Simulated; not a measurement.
# C: what the fields show

Input

```
crystal:
  lattice:
    - [2.5221, 0.0, 0.0]
    - [-1.26105, 2.1842026709, 0.0]
    - [0.0, 0.0, 4.1186]
  atoms:
    - { symbol: C, position: [0.6666666667, 0.3333333333, 0.9375] }
    - { symbol: C, position: [0.3333333333, 0.6666666667, 0.4375] }
    - { symbol: C, position: [0.6666666667, 0.3333333333, 0.5625] }
    - { symbol: C, position: [0.3333333333, 0.6666666667, 0.0625] }
hamiltonian:
  xc: pbe
  pseudopotentials: { kind: paw }
  dispersion: d4
kpoints:
  mp_grid: { grid: [12, 12, 7] }
scf:
  occupations: { method: fermi_dirac, width: 0.05 }
output:
  forces: true
  stress: true
  write_density: true
  write_potential: true
  elf: true
  volumetric_format: npy
relax:
  f_tol: 0.01
  max_steps: 40
  cell: { stress_tol: 0.05 }
```

Run with:

```sh
dft run input.yaml --threads 2 --pin off --max-ram 5632MiB --backend cpu --events-out ev --progress --plain --runs-dir out
```

Below, planes, directions and counts refer to the conventional cell (a = 2.50 Å, b = 2.50 Å, c = 4.16 Å, α = 90.00°, β = 90.00°, γ = 120.00°).

The fields are those of the relaxed geometry.

Space group P6₃/mmc.

Method: Kohn-Sham DFT of a periodic cell, PBE with D4, built-in PAW.

In a PAW calculation such maps are meaningful between the atoms, not at the nuclei.

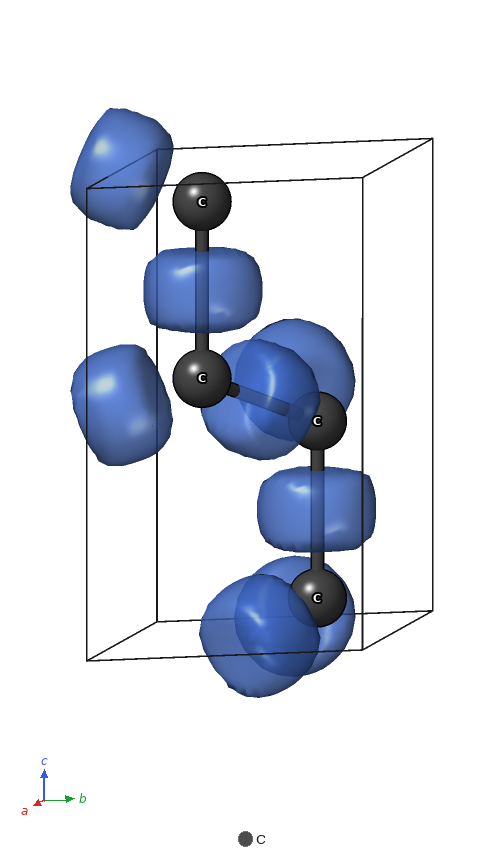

Figure 1. Isosurface of the electron localisation function at 0.7 (blue), seen slightly off an axis. Only the valence region is drawn (cores and ρ < 0.01 e/Å³ removed). Sticks mark near contacts.

Identify the bonds, lone pairs and shells in this picture.

The surface consists of eight regions between bonded C–C atoms (shared pairs), counted in one cell of 4 atoms. Any copies at cell faces, edges or corners count once. Along the contacts the grid gives the following. C–C (1.54 Å): the ELF peaks at about 0.95 between the atoms: a shared electron pair.

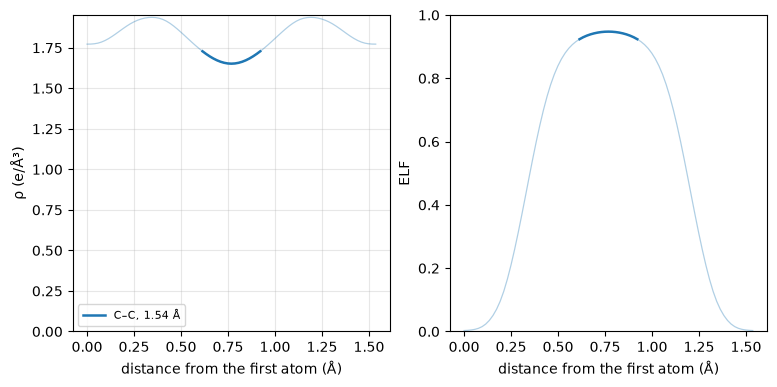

Figure 2. Valence electron density and electron localisation function along straight lines between neighbouring atoms. Thin, pale parts lie inside the atomic spheres.

What kind of bonding do the profiles show?

C–C (1.54 Å): ρ is about 1.7 e/Å³ halfway; the ELF peaks at about 0.95 between the atoms, as expected for localised, covalent bonding.

Does the calculation make it a metal, or give it a gap?

It is gapped, with a Kohn–Sham gap of 3.3 eV on the k-point mesh (the band edges may lie off the mesh, which would make the gap smaller).

Timing: the PBE+D4 cell relaxation behind this (4 atoms in its input) took 44 s on 2 threads of Intel Xeon at 2.5 GHz (Skylake/Cascade Lake), with a peak memory of 0.33 GiB. The host was shared with other jobs. The program was a development build.
